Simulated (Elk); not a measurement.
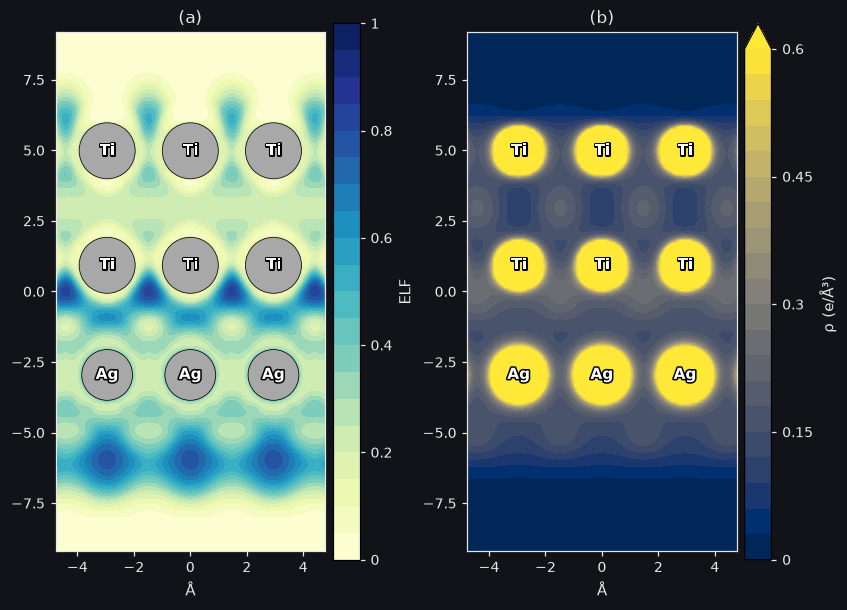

The picture shows: Ti₂Ag (slab). (a) electron localisation function; (b) electron density on the (100) plane of the calculation cell, a cut from vacuum to vacuum. Grey discs cover the atomic cores in the ELF map.

Computed with Elk, Kohn-Sham DFT of a periodic cell, PBE, APW+lo.

The calculation treats all electrons.

The calculation's input:

```
tasks
  0
  33
  43
  53

xctype
  20

rgkmax
  8.0

gmaxvr
  14.0

lmaxapw
  9

lmaxo
  8

nrmtscf
  1.5

nempty
  8

epspot
  1e-06

epsengy
  1e-05

maxscl
  120

stype
  3

swidth
  0.001837466

tforce
  .true.

plot3d
  0 0 0
  1 0 0
  0 1 0
  0 0 1
  11 11 90

tshift
  .false.

sppath
  './'

avec
  5.56586372073 0.00000000000 0.00000000000
  0.00000000000 5.56586372073 0.00000000000
  0.00000000000 0.00000000000 47.18232681673

atoms
  2
  'Ti.in'
  4
  0.0000000000 0.0000000000 0.3003867526   0.000 0.000 0.000
  0.0000000000 0.0000000000 0.4628300705   0.000 0.000 0.000
  0.5000000000 0.5000000000 0.5371699295   0.000 0.000 0.000
  0.5000000000 0.5000000000 0.6996132474   0.000 0.000 0.000
  'Ag.in'
  2
  0.5000000000 0.5000000000 0.3816084116   0.000 0.000 0.000
  0.0000000000 0.0000000000 0.6183915884   0.000 0.000 0.000

ngridk
  6 6 1
```

Launched as:

```sh
OMP_NUM_THREADS=8 elk
```

> Read the bonding off the picture.

- The section cuts through Ag and Ti sites.
- Ag–Ag (2.95 Å): the density is about 0.22 e/Å³ at the midpoint; the ELF is about 0.20 at the midpoint; no localised pair shows between them.
- Ti–Ti (2.95 Å): the density is about 0.19 e/Å³ at the midpoint; the ELF is about 0.25 at the midpoint; no localised pair shows between them.
- The density dies away to nearly zero in the vacuum.

Timing: the PBE single point behind this (6 atoms in its input) took 99 s (wall time) on 8 threads of Arm Neoverse V1. The host was shared with other jobs.
